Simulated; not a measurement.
# hypothetical LaFeN2: parallel and opposed starts, part 2 of 3

Wanted: the moments of hypothetical LaFeN2 and the energy of each order that was tried.

Plane-wave spin-polarised DFT; first run at PBE with U = 5.85 eV on Fe d; each input names its own settings.

So far: Starting point; A first, coarse relaxation. The relaxed cell has a, b, c = 3.780, 4.627, 6.513 Å (conventional setting).

## (3) Relaxation

Level of this step: PBE with U = 5.85 eV on Fe d; plane-wave spin-polarised DFT, collinear, default PAW files, relaxation of atoms and cell.

This relaxation starts from the cell in which the run before ended, with a plane-wave basis chosen for that cell.

Contents of input.yaml:

```yaml
crystal:
  lattice:
    - [3.77951201, 0.0, 0.0]
    - [0.0, 2.31361385, 3.2564362]
    - [0.0, -2.31361385, 3.2564362]
  atoms:
    - { symbol: La, position: [0.0, 0.97746623, 0.97746623] }
    - { symbol: Fe, position: [0.5, 0.40869687, 0.40869687], spin: 4.0 }
    - { symbol: "N", position: [0.5, 0.86392566, 0.53491107] }
    - { symbol: "N", position: [0.5, 0.53491107, 0.86392566] }
magnetization:
  spin_polarized: true
kpoints:
  mp_grid: { grid: [8, 8, 8] }
hamiltonian:
  xc: pbe
  hubbard:
    sites: [{ species: Fe, l: d, u_eff: 5.85 }]
    projectors: ortho-atomic
scf:
  occupations: { method: fermi_dirac, width: 0.1 }
  lower_state_search: "off"
relax:
  adjacent_minimum: "off"
  f_tol: 0.01
  max_steps: 60
  cell: {}
```

Launch:

```console
$ dft run input.yaml --threads 2 --pin off --max-ram 5120MiB --backend cpu --events-out ev --progress --plain --runs-dir out
```

Numbers of over 12 decimals in the logs are rounded to 6 here.

The log of the run:

```text
[...]
Crystal: 4 atoms, lattice volume = 56.951 Å³
Basis set: ecut = 420 eV, 1109 PW (Γ), exchange–correlation on 54×54×54 points (8 copies of the dense FFT grid, shifted against one another)
Bands: 25, of which v1, the nominal top of the filled ones, is band 19 counted from 1 (18 counted from 0)
Symmetry: 4 space group operations
[...]
k-points: 105 of 512 (time reversal used)
[...]
Starting moments: Σ|m| = 4 μB on 1 of 4 sites
[...]
SCF iter   1: F=—  HF=-11496.184504 eV  |F-HF|=—  |Δ(HF+E_count)|=         —  Δρ=5.32e-2 (↑3.79e-2 ↓5.32e-2)  dr2=6.66e0  dr2_m=1.45e-1  M=3.869 μB ∫|m|=4.177 μB  β_m=0.30  ethr=3.10e-3  ⟨swp⟩=4.2  Hψ=18298  notcnv=0
[...]
SCF iter  18: F=-11496.465416 eV  HF=-11496.465416 eV  |F-HF|=3.47e-8  |Δ(HF+E_count)|=   2.50e-7  Δρ=4.98e-6 (↑4.98e-6 ↓4.20e-6)  dr2=3.64e-8  dr2_m=1.14e-9  M=2.730 μB ∫|m|=3.122 μB  ethr=2.70e-10  ⟨swp⟩=3.6  Hψ=21659  notcnv=0
SCF 1 converged in 18 iterations: F = -11496.465416 eV  dr2 = 3.64e-8
[...]
relax step   1: F+E_penalty+E_count = -11496.46541556 eV  Δ(F+E_penalty+E_count) = +0.000e0 eV  max|allowed force component| = 4.574e-1 eV/Å  Δτ_max = 0.0000 Å  P = +0.844 GPa  Ω = 56.951 Å³  (18 SCF iters, dr2 threshold 1.00e-7 eV, accepted)
[...]
relax step   2: F+E_penalty+E_count = -11496.47959469 eV  Δ(F+E_penalty+E_count) = -1.418e-2 eV  max|allowed force component| = 1.436e-1 eV/Å  Δτ_max = 0.1780 Å  P = -0.007 GPa  Ω = 58.654 Å³  energy of the carried Pulay correction = -3.672e-3 eV  (11 SCF iters, dr2 threshold 4.00e-7 eV, accepted)
[...]
relax step   4: F+E_penalty+E_count = -11496.49869326 eV  Δ(F+E_penalty+E_count) = -6.640e-4 eV  max|allowed force component| = 8.133e-2 eV/Å  Δτ_max = 0.0119 Å  P = -0.507 GPa  Ω = 58.504 Å³  energy of the carried Pulay correction = -3.353e-3 eV  (7 SCF iters, dr2 threshold 4.00e-7 eV, accepted)
[...]
relax step   6: F+E_penalty+E_count = -11496.50114553 eV  Δ(F+E_penalty+E_count) = -2.828e-4 eV  max|allowed force component| = 1.259e-2 eV/Å  Δτ_max = 0.0020 Å  P = -0.002 GPa  Ω = 58.197 Å³  energy of the carried Pulay correction = -2.699e-3 eV  (7 SCF iters, dr2 threshold 4.00e-7 eV, accepted)
[...]
relax step   8: F+E_penalty+E_count = -11496.50109851 eV  Δ(F+E_penalty+E_count) = +3.526e-5 eV  max|allowed force component| = 2.349e-3 eV/Å  Δτ_max = 0.0013 Å  P = +0.003 GPa  Ω = 58.251 Å³  energy of the carried Pulay correction = -2.813e-3 eV  (9 SCF iters, dr2 threshold 6.83e-9 eV, accepted)
[...]
relax step  10: F+E_penalty+E_count = -11496.50405536 eV  Δ(F+E_penalty+E_count) = +9.851e-5 eV  max|allowed force component| = 7.228e-4 eV/Å  Δτ_max = 0.0010 Å  P = +0.002 GPa  Ω = 58.302 Å³  energy of the carried Pulay correction = -1.230e-4 eV  (6 SCF iters, dr2 threshold 4.38e-8 eV, accepted)
[...]
relax step  11: F+E_penalty+E_count = -11496.50419878 eV  Δ(F+E_penalty+E_count) = -1.434e-4 eV  max|allowed force component| = 3.918e-4 eV/Å  Δτ_max = 0.0000 Å  P = +0.004 GPa  Ω = 58.302 Å³  stress off target by 1.25e-2 GPa  SCF on the basis re-selected at this cell (its energy is not comparable with the rows above)  (8 SCF iters)
[...]
SCF converged after 8 iterations
Magnetization: 2.7650 μB (19.8825 up, 17.1175 down)
Absolute magnetization: 3.1658 μB (∫|ρ↑−ρ↓|, with the PAW one-centre terms)
[...]
Per-site moments (μB) at R_I (Å): [(-0.026917, 1.086358), (2.570510, 0.839074), (-0.00614207, 0.634319), (-0.00614207, 0.634319)]
Free energy (F): -11496.504199 eV
[...]
Internal energy: -11496.463974 eV  (E = F + TS)
E sigma→0 (E₀):  -11496.484086 eV
Entropy (-TS):   -0.040225 eV (-10.056 meV/atom)
Fermi energy:    13.555726 eV
[...]
--- Forces (eV/Å), atoms counted from 1 ---
  atom   1  La     0.00000000    -0.00000000    -0.00028423
  atom   2  Fe     0.00000000    -0.00000000     0.00039071
  atom   3  N     -0.00000000    -0.00027659    -0.00005551
  atom   4  N      0.00000000     0.00027659    -0.00005551
  max |Σ_I F_I| component: 4.53e-6 eV/Å
--- Stress (GPa, compression-positive) ---
        0.012503       0.000000       0.000000
        0.000000      -0.000996      -0.000000
        0.000000      -0.000000       0.001388
  P = ⅓ Tr σ = 0.0043 GPa (0.043 kbar)
Occupation matrices written to <dir>
--- Relaxed structure (9 steps of the walk, 9 accepted, 2 SCFs on fresh bases) ---
[...]
cell:  # Å, volume = 58.3016 Å³
    - [3.823253, 0.0, 0.0]
    - [0.0, 2.333493, 3.267468]
    - [0.0, -2.333493, 3.267468]
  atoms:
    - { symbol: La, position: [0, 0.956539, 0.956539] }
    - { symbol: Fe, position: [0.500000, 0.417370, 0.417370] }
    - { symbol: N, position: [0.500000, 0.870292, 0.540798] }
    - { symbol: N, position: [0.500000, 0.540798, 0.870292] }
```

Run time: 4.6 min. Hardware: 2 threads of Arm Neoverse V1, shared host; peak memory 0.72 GiB.

The steps of the relaxation:

| step | energy less that of the first step (eV) | largest force component (eV/Å) | pressure (GPa) | volume (Å³) |
| --- | --- | --- | --- | --- |
| 1 | 0.0000 | 0.4574 | 0.84 | 56.95 |
| 2 | -0.0142 | 0.1436 | -0.01 | 58.65 |
| 3 | -0.0326 | 0.0673 | -0.11 | 58.28 |
| 4 | -0.0333 | 0.0813 | -0.51 | 58.50 |
| 5 | -0.0354 | 0.0424 | 0.57 | 57.90 |
| 6 | -0.0357 | 0.0126 | 0.00 | 58.20 |
| 7 | -0.0357 | 0.0105 | 0.02 | 58.23 |
| 8 | -0.0357 | 0.0023 | 0.00 | 58.25 |
| 9* | -0.0387 | 0.0024 | 0.07 | 58.25 |
| 10 | -0.0386 | 0.0007 | 0.00 | 58.30 |
| 11* | -0.0388 | 0.0004 | 0.00 | 58.30 |

Relaxation steps marked * repeat the geometry before them on a plane-wave basis chosen anew for their cell, so energy and pressure can jump there.

The run keeps the 4 symmetry operations that it works with, so distortions that break them were not tested.

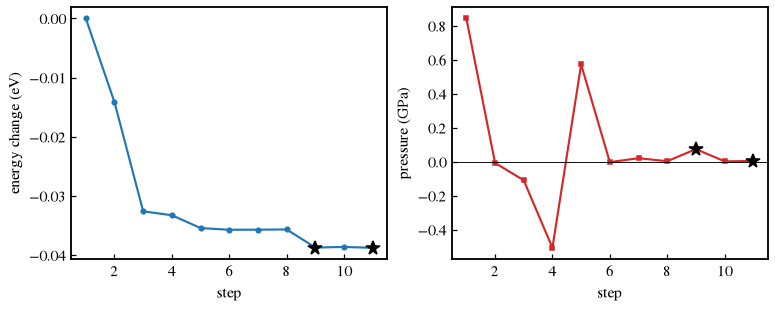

Energy and pressure along the relaxation. Stars mark steps on a basis chosen anew.

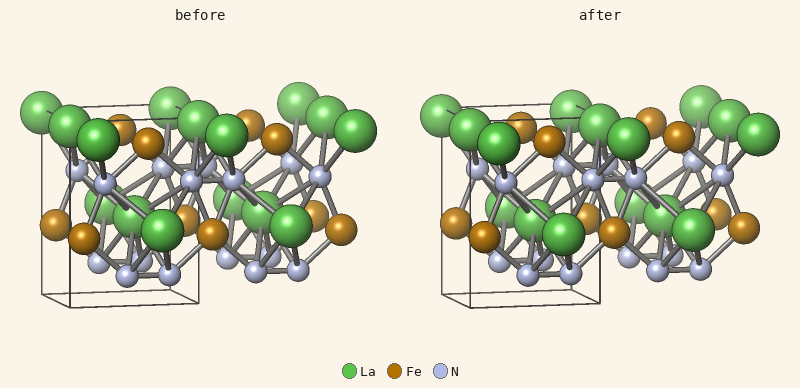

Before and after, at one scale.

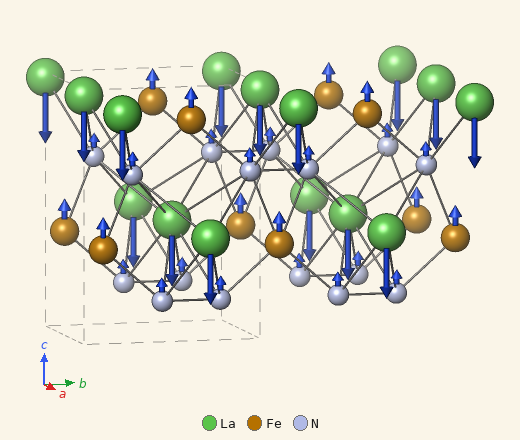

Displacements in the relaxation, exaggerated, measured against the changing cell; the longest in the cell stands for 0.14 Å. 2×2×1 conventional cells are drawn. Some periodic images of atoms are drawn too.

| conventional cell, symmetrised | before | after | change |
| --- | --- | --- | --- |
| a (Å) | 3.780 | 3.823 | +1.2 % |
| b (Å) | 4.627 | 4.667 | +0.9 % |
| c (Å) | 6.513 | 6.535 | +0.3 % |
| volume (Å³/atom) | 14.24 | 14.58 | +2.4 % |

The atoms that moved most (Å, as changes of fractional coordinates times the final cell):

| atom | dx | dy | dz | length |
| --- | --- | --- | --- | --- |
| La1 | 0.000 | 0.000 | -0.137 | 0.137 |
| Fe2 | 0.000 | 0.000 | 0.057 | 0.057 |
| N3 | 0.000 | 0.001 | 0.040 | 0.040 |
| N4 | 0.000 | -0.001 | 0.040 | 0.040 |

The relaxed structure:

```xyz
4
Lattice="3.8233 0.0000 0.0000 0.0000 2.3335 3.2675 0.0000 -2.3335 3.2675" Properties=species:S:1:pos:R:3 pbc="T T T"
La    0.0000    0.0000    6.2509
Fe    1.9116    0.0000    2.7275
N     1.9116    0.7689    4.6107
N     1.9116   -0.7689    4.6107
```

The relaxation ends with a largest force component of 3.9e-4 eV/Å and a pressure of 0.00 GPa.

## (4) Order 1, typed as ferro +

The first start has every moment pointing the same way.

input.yaml, the sections that differ from step 3:

```yaml
crystal:
  lattice:
    - [3.82325298, 0.0, 0.0]
    - [0.0, 2.33349271, 3.26746783]
    - [0.0, -2.33349271, 3.26746783]
  atoms:
    - { symbol: La, position: [0.0, 0.95653922, 0.95653922] }
    - { symbol: Fe, position: [0.5, 0.41736975, 0.41736975], spin: 4.0 }
    - { symbol: "N", position: [0.5, 0.87029245, 0.54079841] }
    - { symbol: "N", position: [0.5, 0.54079841, 0.87029245] }
scf:
  occupations: { method: fermi_dirac, width: 0.1 }
checkpoint:
  write: ground.run
  compress: false
  write_wavefunctions: false
  write_every: 100000
# magnetization, kpoints, hamiltonian: as in step 3
# relax: removed
```

The log of the run:

```text
[...]
Crystal: 4 atoms, lattice volume = 58.302 Å³
Basis set: ecut = 420 eV, 1137 PW (Γ)
Bands: 25, of which v1, the nominal top of the filled ones, is band 19 counted from 1 (18 counted from 0)
Symmetry: 4 space group operations
[...]
k-points: 105 of 512 (time reversal used)
[...]
Starting moments: Σ|m| = 4 μB on 1 of 4 sites
[...]
SCF iter   1: F=—  HF=-11496.089373 eV  |F-HF|=—  |Δ(HF+E_count)|=         —  Δρ=5.53e-2 (↑3.63e-2 ↓5.53e-2)  dr2=6.53e0  dr2_m=2.01e-1  M=3.978 μB ∫|m|=4.245 μB  β_m=1.00  ethr=3.10e-3  ⟨swp⟩=4.2  Hψ=18311  notcnv=0
[...]
SCF iter  15: F=—  HF=-11496.521466 eV  |F-HF|=—  |Δ(HF+E_count)|=   4.07e-2  Δρ=1.86e-2 (↑6.01e-3 ↓1.86e-2)  dr2=3.35e-1  dr2_m=2.39e-2  M=2.886 μB ∫|m|=3.300 μB  β_m=0.30  ethr=4.86e-5  ⟨swp⟩=2.0  Hψ=7344  notcnv=0
[...]
spin-set hold released at iteration 15 (site moments contracting): the magnetisation degrees of freedom join the quasi-Newton model from the next iteration; the mixer history was flushed
SCF iter  16: F=—  HF=-11496.486078 eV  |F-HF|=—  |Δ(HF+E_count)|=   3.54e-2  Δρ=7.99e-3 (↑4.93e-3 ↓7.99e-3)  dr2=4.11e-2  dr2_m=1.40e-2  M=2.887 μB ∫|m|=3.316 μB  β_m=0.38  ethr=4.86e-5  ⟨swp⟩=2.4  Hψ=11340  notcnv=0
[...]
SCF iter  36: F=-11496.504154 eV  HF=-11496.504154 eV  |F-HF|=8.40e-9  |Δ(HF+E_count)|=   8.96e-9  Δρ=5.72e-6 (↑1.14e-6 ↓5.72e-6)  dr2=1.20e-8  dr2_m=4.73e-9  M=2.765 μB ∫|m|=3.160 μB  ethr=2.70e-10  ⟨swp⟩=1.5  Hψ=14826  notcnv=0
SCF 1 converged in 36 iterations: F = -11496.504154 eV  dr2 = 1.20e-8
[...]
Symmetry: 2 space group operations
k-points: 150 of 512 (time reversal used)
[...]
SCF iter   4: F=—  HF=-11496.504157 eV  |F-HF|=—  |Δ(HF+E_count)|=   1.98e-6  Δρ=1.65e-5 (↑1.65e-5 ↓1.33e-5)  dr2=3.93e-7  dr2_m=2.42e-8  M=2.765 μB ∫|m|=3.160 μB  ethr=8.57e-8  ⟨swp⟩=1.0  Hψ=16213  notcnv=0
an SCF along what the orbitals of the run's state read of its open shells (or to have them read: on a GPU, or by another smearing), with 2 of the crystal's symmetry operations given up (150 k-points in place of 105), reached no lower state that the run goes on to. This is no proof of a minimum
SCF converged after 36 iterations
Magnetization: 2.7653 μB (19.8826 up, 17.1174 down)
Absolute magnetization: 3.1659 μB (∫|ρ↑−ρ↓|, with the PAW one-centre terms)
[...]
Per-site moments (μB) at R_I (Å): [(-0.026893, 1.086358), (2.570631, 0.839074), (-0.00611664, 0.634319), (-0.00611664, 0.634319)]
Free energy (F): -11496.504154 eV
[...]
Internal energy: -11496.463943 eV  (E = F + TS)
E sigma→0 (E₀):  -11496.484049 eV
Entropy (-TS):   -0.040211 eV (-10.053 meV/atom)
Fermi energy:    13.555790 eV
[...]
Occupation matrices written to <dir>
```

Run time: 2.5 min. Hardware: 2 threads; peak memory 1.5 GiB.

Site moment by atom:

| atom | site moment (μB) |
| --- | --- |
| La1 | -0.03 |
| Fe2 | 2.57 |
| N3 | -0.01 |
| N4 | -0.01 |

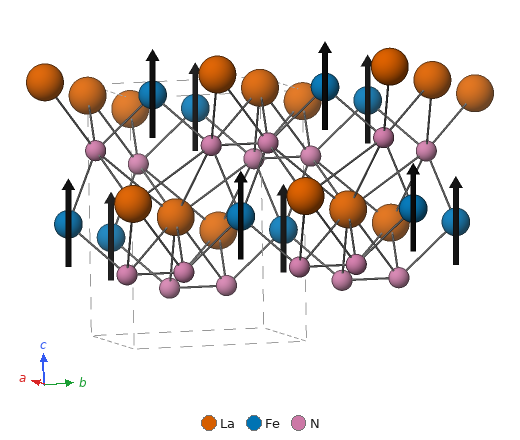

Site moment as arrows, the longest 2.57 μB. Up and down stand for the sign. Arrows give size and sign along the axis of quantisation, drawn up and down the page. 2×2×1 conventional cells are drawn. Some periodic images of atoms are drawn too.

The run ends ferromagnetic, with moments up to 2.57 μB.

## (5) Start 2: antiferro q=(1/2,1/2,1/2) +−

Wavevectors q are in fractions of the reciprocal vectors of the first cell as typed.

Now an order with opposed moments, at the same cutoff and smearing.

The shells start from the occupation matrices of the lowest run so far, in the hope that the orders share one orbital state.

The cell is doubled to 8 atoms to hold this order.

Contents of input.yaml:

```yaml
crystal:
  lattice:
    - [7.64650596, 0.0, 0.0]
    - [3.82325298, 2.33349271, 3.26746783]
    - [3.82325298, -2.33349271, 3.26746783]
  atoms:
    - { symbol: La, position: [0.04346078, 0.95653922, 0.95653922] }
    - { symbol: La, position: [0.54346078, 0.95653922, 0.95653922] }
    - { symbol: Fe, position: [0.83263025, 0.41736975, 0.41736975], spin: 4.0 }
    - { symbol: Fe, position: [0.33263025, 0.41736975, 0.41736975], spin: -4.0 }
    - { symbol: "N", position: [0.54445457, 0.87029245, 0.54079841] }
    - { symbol: "N", position: [0.04445457, 0.87029245, 0.54079841] }
    - { symbol: "N", position: [0.54445457, 0.54079841, 0.87029245] }
    - { symbol: "N", position: [0.04445457, 0.54079841, 0.87029245] }
magnetization:
  spin_polarized: true
kpoints:
  mp_grid: { grid: [4, 8, 8] }
hamiltonian:
  xc: pbe
  hubbard:
    occupation_matrices:
      a1_more:
        matrix:
          - [0.9382, 0.0, 0.0, 0.026, 0.0]
          - [0.0, 0.9921, 0.0, 0.0, 0.0]
          - [0.0, 0.0, 0.9418, 0.0, 0.0]
          - [0.026, 0.0, 0.0, 0.9473, 0.0]
          - [0.0, 0.0, 0.0, 0.0, 0.9644]
      a1_less:
        matrix:
          - [0.6419, 0.0, 0.0, -0.2712, 0.0]
          - [0.0, 0.0405, 0.0, 0.0, 0.0]
          - [0.0, 0.0, 0.1752, 0.0, 0.0]
          - [-0.2712, 0.0, 0.0, 0.1686, 0.0]
          - [0.0, 0.0, 0.0, 0.0, 0.9086]
    sites:
      - { site: 2, l: d, u_eff: 5.85, starting_ns: [{ spin: up, occupation_matrix: a1_more }, { spin: down, occupation_matrix: a1_less }] }
      - { site: 3, l: d, u_eff: 5.85, starting_ns: [{ spin: up, occupation_matrix: a1_less }, { spin: down, occupation_matrix: a1_more }] }
    projectors: ortho-atomic
scf:
  occupations: { method: fermi_dirac, width: 0.1 }
  lower_state_search: "off"
checkpoint:
  write: ground.run
  compress: false
  write_wavefunctions: false
  write_every: 100000
```

The log of the run:

```text
[...]
Crystal: 8 atoms, lattice volume = 116.603 Å³
Basis set: ecut = 420 eV, 2277 PW (Γ)
Bands: 50, of which v1, the nominal top of the filled ones, is band 37 counted from 1 (36 counted from 0)
Symmetry: 4 space group operations
[...]
k-points: 55 of 256 (time reversal used)
[...]
Starting moments: Σ|m| = 8 μB on 2 of 8 sites
Starting magnetic order: antiferromagnet; a translation exchanges its spin sublattices: spin-degenerate at every k-point
[...]
SCF iter   1: F=—  HF=-22993.743210 eV  |F-HF|=—  |Δ(HF+E_count)|=         —  Δρ=7.13e-2 (↑7.13e-2 ↓7.13e-2)  dr2=1.14e1  dr2_m=2.71e0  M=0.000 μB ∫|m|=6.028 μB  β_m=0.30  ethr=3.10e-3  ⟨swp⟩=4.7  Hψ=9355  notcnv=0
[...]
SCF iter  17: F=-22992.968787 eV  HF=-22992.968787 eV  |F-HF|=8.51e-10  |Δ(HF+E_count)|=   7.86e-9  Δρ=1.06e-6 (↑1.06e-6 ↓1.06e-6)  dr2=2.90e-9  dr2_m=6.68e-10  M=0.000 μB ∫|m|=6.340 μB  ethr=1.35e-10  ⟨swp⟩=1.8  Hψ=6809  notcnv=0
WARN: hamiltonian.hubbard: on 2 of 4 specified blocks the occupation matrix of this SCF's result fails the test of the specified filling. At site 2 ↓ (sites count from 0 in the list of atoms of the cell that this SCF solves) the least filled combination of the orbitals specified full has occupation 0.682, and the fullest combination of the orbitals specified empty has occupation 0.188; the filling counts as kept wher [...]
SCF 1 converged in 17 iterations: F = -22992.968787 eV  dr2 = 2.90e-9
[...]
SCF converged after 17 iterations
Magnetization: 0.0000 μB (37.0000 up, 37.0000 down)
Absolute magnetization: 6.3536 μB (∫|ρ↑−ρ↓|, with the PAW one-centre terms)
[...]
Per-site moments (μB) at R_I (Å): [(2.8901669426779106e-16, 1.086358), (-3.2828281236189547e-16, 1.086358), (2.670500, 0.839074), (-2.670500, 0.839074), (0.0021249, 0.634319), (-0.0021249, 0.634319), (0.0021249, 0.634319), (-0.0021249, 0.634319)]
Free energy (F): -22992.968787 eV
[...]
Internal energy: -22992.909597 eV  (E = F + TS)
E sigma→0 (E₀):  -22992.939192 eV
Entropy (-TS):   -0.059189 eV (-7.399 meV/atom)
Fermi energy:    13.317133 eV
[...]
--- Specified on-site occupations, and those of the state reported ---
  electrons in the specified blocks: 13.4372 specified, 13.4110 found
  site 3 (l=d) ↑: largest change of an orbital's occupation 0.1419; electrons 1.9348 specified, 1.8879 found; spectral distance 0.0713
  site 2 (l=d) ↓: largest change of an orbital's occupation 0.1419; electrons 1.9348 specified, 1.8879 found; spectral distance 0.0713
[...]
Occupation matrices written to <dir>
```

Run time: 36 s. Hardware: 2 threads; peak memory 0.79 GiB; 72 s of CPU time.

Site moment by atom:

| atom | site moment (μB) |
| --- | --- |
| La1 | 0.00 |
| La2 | 0.00 |
| Fe3 | 2.67 |
| Fe4 | -2.67 |
| N5 | 0.00 |
| N6 | 0.00 |
| N7 | 0.00 |
| N8 | 0.00 |

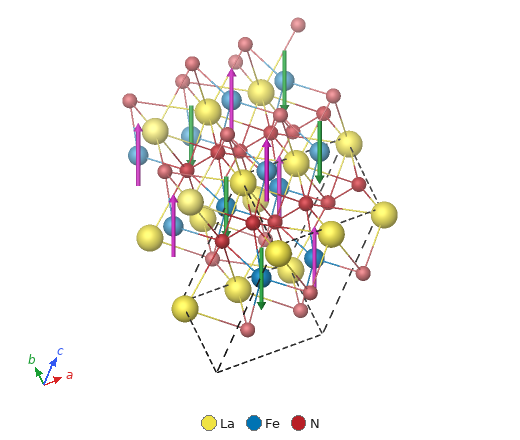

Site moment as arrows, the longest 2.67 μB. Up and down stand for the sign. Arrows give size and sign along the axis of quantisation, drawn up and down the page. The two directions have two colours. 1×2×1 cells are drawn. Some periodic images of atoms are drawn too.

The program warns that the typed orbital occupations were not kept in this run.

The run ends antiferromagnetic, with moments up to 2.67 μB, 4.94 meV an atom above the first run in free energy.

[end of part 2 of 3]

[Logs and program files are shortened in this print: banners, set-up blocks, solver, clock and traceback lines can be left out without a mark of their own.]

[Logs are printed without paths, hosts, clocks, repeated set-up lines and the standing remarks that a program may print on its own settings, such as how far it seeks lower states.]

[Hosts, paths, dates, database ids (printed as entryN), source tags and the programs' standing remarks are cut or masked in the printed files.]

[Where a cell is said to come from a database of computed structures, the database is the Materials Project.]
